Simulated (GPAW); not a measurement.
# Nd2O3: which magnetic order is lowest, part 2 of 2

Wanted: the moments of Nd2O3 and the energy of each order that was tried.

GPAW 26.7.0; PBE with U = 6 eV on Nd f; plane waves with GPAW's PAW setups, scalar-relativistic.

So far. Step 2 (Run 1 (ferro ++)): After 38 cycles the largest moment stands at 2.93 μB. Step 3 (Run 2 (antiferro +-)): It lies 0.376 meV a seeded atom under the first start, and its largest moment is 2.93 μB against 2.93 μB.

### Step 4. Run 3 (antiferro q=(0,0,1/2) +-+-)

Another pattern of signs weighs the neighbour shells otherwise.

This order needs a doubled cell of 10 atoms. Its mesh is chosen so that both cells sample the same points.

Input file order3.py:

```python
import json
import numpy as np
from ase import Atoms
from ase.parallel import paropen, parprint
from gpaw import GPAW

atoms = Atoms(['Nd', 'Nd', 'Nd', 'Nd', 'O', 'O', 'O', 'O', 'O', 'O'],
    cell=[[3.84716233, 0.0, 0.0],
         [-1.92358116, 3.33174031, 0.0],
         [0.0, 0.0, 12.04083086]],
    scaled_positions=[[0.66666667, 0.33333333, 0.37606997],
         [0.66666667, 0.33333333, 0.87606997],
         [0.33333333, 0.66666667, 0.12393003],
         [0.33333333, 0.66666667, 0.62393003],
         [0.66666667, 0.33333333, 0.17741858],
         [0.66666667, 0.33333333, 0.67741858],
         [0.33333333, 0.66666667, 0.32258142],
         [0.33333333, 0.66666667, 0.82258142],
         [0.0, 0.0, 0.0],
         [0.0, 0.0, 0.5]],
    pbc=True,
    magmoms=[3.0, -3.0, 3.0, -3.0, 0.0, 0.0, 0.0, 0.0, 0.0, 0.0])
atoms.calc = GPAW(mode={'name': 'pw', 'ecut': 700},
    xc='PBE',
    kpts={'size': (8, 8, 3), 'gamma': True},
    occupations={'name': 'fermi-dirac', 'width': 0.1},
    convergence={'density': 1e-05, 'energy': 1e-05},
    maxiter=200,
    setups={'Nd': ':f,6.0'},
    symmetry={'tolerance': 1e-4},
    txt='order3.txt')
e = atoms.get_potential_energy(force_consistent=True)
res = {'free_energy': e, 'energy_sigma0': atoms.get_potential_energy(), 'fermi_energy': atoms.calc.get_fermi_level()}
res['moments'] = atoms.get_magnetic_moments().tolist()
res['total'] = atoms.get_magnetic_moment()
parprint('site moments (muB):', np.round(res['moments'], 3))
parprint(f"total moment: {res['total']:.3f} muB")
parprint(f'free energy: {e:.6f} eV')
atoms.calc.write('order3.gpw')
with paropen('results.json', 'w') as f:
    json.dump(res, f)
```

On the command line:

```
$ OMP_NUM_THREADS=1 mpirun -n 4 gpaw python order3.py > order3.log
```

Numbers of over 12 decimals in the logs are rounded to 6 here.

Output:

```text
site moments (muB): [ 2.933 -2.933  2.933 -2.933 -0.023  0.023 -0.023  0.023 -0.    -0.   ]
total moment: 0.000 muB
free energy: -83.275895 eV

--- order3.txt ---
Input parameters:
  mode=PW(ecut=700),
  convergence={'density': 1e-05, 'energy': 1e-05},
  kpts=MonkhorstPack(size=(8, 8, 3), gamma=True),
  maxiter=200,
  occupations=Occupations(name='fermi-dirac', width=0.1),
  setups={'Nd': ':f,6.0'},
[...]
|         53 |        12.619 |     0.000 |        12.619 |     0.000 |
|        ... |               |           |               |           |
|         59 |        13.484 |     0.000 |        13.484 |     0.000 |

Gap: 3.686 eV
Transition (v -> c):
  (s=0, k=0, n=45, [0.00, 0.00, 0.00]) -> (s=1, k=23, n=46, [0.50, 0.50, 0.00])
Direct/indirect transitions are different
Direct gap: 3.957 eV
Transition at: (s=0->1, k=23, n=45, [0.50, 0.50, 0.00])

[key lines of the parts left out:]
Free energy:     -83.275895
Converged in 42 steps
dipole moment: (-10.812835, -18.728380, -33.841906)  # |e|*Ang
Fermi level: 9.907
```

Run time: 13 min. Hardware: 4 MPI ranks of Arm Neoverse N1, shared host; peak memory 1.7 GiB.

Spin moment in the augmentation sphere by atom:

```
atom  spin moment in the augmentation sphere (μB)
 Nd1                                         2.93
 Nd2                                        -2.93
 Nd3                                         2.93
 Nd4                                        -2.93
  O5                                        -0.02
  O6                                         0.02
  O7                                        -0.02
  O8                                         0.02
  O9                                         0.00
 O10                                         0.00
```

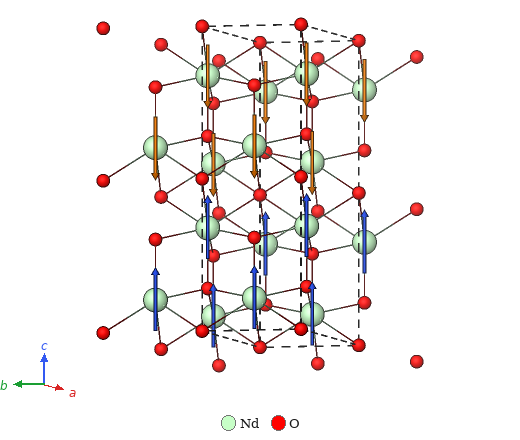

Spin moment in the augmentation sphere as arrows, the longest 2.93 μB. Up and down stand for the sign. Arrows give size and sign along the axis of quantisation, drawn up and down the page. The two directions have two colours. Bonds to atoms that aren't drawn are left out. 2×2×1 cells are drawn. Some periodic images of atoms are drawn too.

Read from the output:

| Quantity | Value |
| --- | --- |
| magnetization | 0 μB |
| final state | antiferromagnetic |

It lies 0.173 meV a seeded atom under the first start, and its largest moment is 2.93 μB against 2.93 μB.

### Step 5. Run 4 (antiferro q=(0,0,1/2) +--+)

Another pattern of signs weighs the neighbour shells otherwise.

The cell is doubled to 10 atoms to hold this order. Its mesh is chosen so that both cells sample the same points.

order4.py is the script of step 4 with these lines changed:

```diff
@@ -21,3 +21,3 @@
     pbc=True,
-    magmoms=[3.0, -3.0, 3.0, -3.0, 0.0, 0.0, 0.0, 0.0, 0.0, 0.0])
+    magmoms=[3.0, -3.0, -3.0, 3.0, 0.0, 0.0, 0.0, 0.0, 0.0, 0.0])
 atoms.calc = GPAW(mode={'name': 'pw', 'ecut': 700},
@@ -30,3 +30,3 @@
     symmetry={'tolerance': 1e-4},
-    txt='order3.txt')
+    txt='order4.txt')
 e = atoms.get_potential_energy(force_consistent=True)
@@ -38,3 +38,3 @@
 parprint(f'free energy: {e:.6f} eV')
-atoms.calc.write('order3.gpw')
+atoms.calc.write('order4.gpw')
 with paropen('results.json', 'w') as f:
```

On the command line:

```
$ OMP_NUM_THREADS=1 mpirun -n 4 gpaw python order4.py > order4.log
```

Output:

```text
site moments (muB): [ 2.934 -2.934 -2.934  2.934  0.015 -0.015 -0.015  0.015  0.022 -0.022]
total moment: -0.000 muB
free energy: -83.277024 eV

--- order4.txt ---
Input parameters:
  mode=PW(ecut=700),
  convergence={'density': 1e-05, 'energy': 1e-05},
  kpts=MonkhorstPack(size=(8, 8, 3), gamma=True),
  maxiter=200,
  occupations=Occupations(name='fermi-dirac', width=0.1),
  setups={'Nd': ':f,6.0'},
[...]
|         53 |        12.649 |     0.000 |        12.649 |     0.000 |
|        ... |               |           |               |           |
|         59 |        13.527 |     0.000 |        13.527 |     0.000 |

Gap: 3.671 eV
Transition (v -> c):
  (s=0, k=0, n=45, [0.00, 0.00, 0.00]) -> (s=0, k=23, n=46, [0.50, 0.50, 0.00])
Direct/indirect transitions are different
Direct gap: 3.908 eV
Transition at: (s=1->0, k=23, n=45, [0.50, 0.50, 0.00])

[key lines of the parts left out:]
Free energy:     -83.277024
Converged in 44 steps
dipole moment: (-10.812808, -18.728333, -33.841820)  # |e|*Ang
Fermi level: 9.886
```

Wall time 13 min (4 MPI ranks); peak memory 1.6 GiB.

Numbers from this step:

| Item | Value |
| --- | --- |
| magnetization | 0 μB |
| final state | antiferromagnetic |
| largest moment | 2.934 μB |

It lies 0.455 meV a seeded atom under the first start, and its largest moment is 2.93 μB against 2.93 μB.

### Step 6. Start 5: no spin polarisation

A run without seeds gives the energy of the state without moments.

Input file nospin.py:

```python
import json
import numpy as np
from ase import Atoms
from ase.parallel import paropen, parprint
from gpaw import GPAW

atoms = Atoms(['Nd', 'Nd', 'O', 'O', 'O'],
    cell=[[3.84716233, 0.0, 0.0],
         [-1.92358116, 3.33174031, 0.0],
         [0.0, 0.0, 6.02041543]],
    scaled_positions=[[0.66666667, 0.33333333, 0.75213994],
         [0.33333333, 0.66666667, 0.24786006],
         [0.66666667, 0.33333333, 0.35483716],
         [0.33333333, 0.66666667, 0.64516284],
         [0.0, 0.0, 0.0]],
    pbc=True)
atoms.calc = GPAW(mode={'name': 'pw', 'ecut': 700},
    xc='PBE',
    kpts={'size': (8, 8, 6), 'gamma': True},
    occupations={'name': 'fermi-dirac', 'width': 0.1},
    convergence={'density': 1e-05, 'energy': 1e-05},
    maxiter=200,
    setups={'Nd': ':f,6.0'},
    symmetry={'tolerance': 1e-4},
    txt='nospin.txt')
e = atoms.get_potential_energy(force_consistent=True)
res = {'free_energy': e, 'energy_sigma0': atoms.get_potential_energy(), 'fermi_energy': atoms.calc.get_fermi_level()}
parprint(f'free energy: {e:.6f} eV')
atoms.calc.write('nospin.gpw')
with paropen('results.json', 'w') as f:
    json.dump(res, f)
```

On the command line:

```
$ OMP_NUM_THREADS=1 mpirun -n 4 gpaw python nospin.py > nospin.log
```

Output:

```text
free energy: -32.941648 eV

--- nospin.txt ---
Input parameters:
  mode=PW(ecut=700),
  convergence={'density': 1e-05, 'energy': 1e-05},
  kpts=MonkhorstPack(size=(8, 8, 6), gamma=True),
  maxiter=200,
  occupations=Occupations(name='fermi-dirac', width=0.1),
  setups={'Nd': ':f,6.0'},
  symmetry=Symmetry(tolerance=0.0001),
  xc=XC(name='PBE')

Diagonalizing LCAO Hamiltonian
Converting LCAO to pw mode

         O   Nd

[...]
|        ... |               |           |
|         14 |         5.429 |     2.000 |
|         15 |         5.524 |     2.000 |
|         16 |         5.983 |     2.000 |
|         17 |         7.085 |     2.000 |
[...]
|         27 |        12.946 |     0.000 |
|         28 |        13.256 |     0.000 |
|         29 |        13.256 |     0.000 |
|        ... |               |           |
|         31 |        13.331 |     0.000 |

No gap
No difference between direct/indirect transitions

[key lines of the parts left out:]
Free energy:     -32.941648
Converged in 39 steps
dipole moment: (-5.408112, -9.367124, -16.926283)  # |e|*Ang
Fermi level: 9.258
```

Elapsed: 2.9 min, on 4 MPI ranks; peak memory 1 GiB.

Read from the output:

| Item | Value |
| --- | --- |
| final state | non-magnetic (no spin polarisation) |

It lies 4348 meV a seeded atom over the first start.

### Step 7. Ranking

These are free energies at a smearing of 0.1 eV, so its entropy term is in the differences. They are divided by the number of seeded atoms, so that cells of unlike size compare. Wavevectors q in the names are fractions of the reciprocal vectors of the first run's cell.

Orders:

```
                     start        final state  typed order kept  energy over the lowest (meV a seeded atom)  largest site moment (μB)  net moment (μB a primitive cell)  mesh matched  CPU time (s)
                  ferro ++      ferromagnetic               yes                                      0.4555                     2.934                                 6           yes          1431
              antiferro +-  antiferromagnetic               yes                                     0.07929                     2.933                                 0           yes          1187
antiferro q=(0,0,1/2) +-+-  antiferromagnetic               yes                                      0.2823                     2.933                                 0           yes          3012
antiferro q=(0,0,1/2) +--+  antiferromagnetic               yes                                           0                     2.934                                 0           yes          3209
      no spin polarisation       non-magnetic                 -                                        4348                         0                                 0           yes           694
```

### Step 8. What came out

```
lowest state found                      : antiferromagnetic (typed antiferro q=(0,0,1/2) +--+)
largest site moment                     : 2.93 μB
next state                              : antiferromagnetic, 0.0793 meV a seeded atom higher
run without spin seeds, over the lowest : 4348 meV a seeded atom
```

In words: The lowest state found is antiferromagnetic, reached from the start antiferro q=(0,0,1/2) +--+, with moments up to 2.93 μB. The two lowest states lie so close that the mesh, the functional or spin–orbit coupling could swap them. Under a U a spinless open shell is left with part-filled orbitals, which the U penalises, so its energy is no clean measure of what the moments gain. Only 5 starts are shown; other collinear patterns, canted and longer-period orders are not. Open f shells have many stationary orbital fillings, so the state need not be the lowest, and spin-only moments miss the orbital part.

[Logs and program files are shortened in this print: banners, set-up blocks, solver, clock and traceback lines can be left out without a mark of their own.]

[Logs are printed without paths, hosts, clocks, repeated set-up lines and the standing remarks that a program may print on its own settings, such as how far it seeks lower states.]

[Hosts, paths, dates, database ids (printed as entryN), source tags and the programs' standing remarks are cut or masked in the printed files.]

[Where a cell is said to come from a database of computed structures, the database is the Materials Project.]
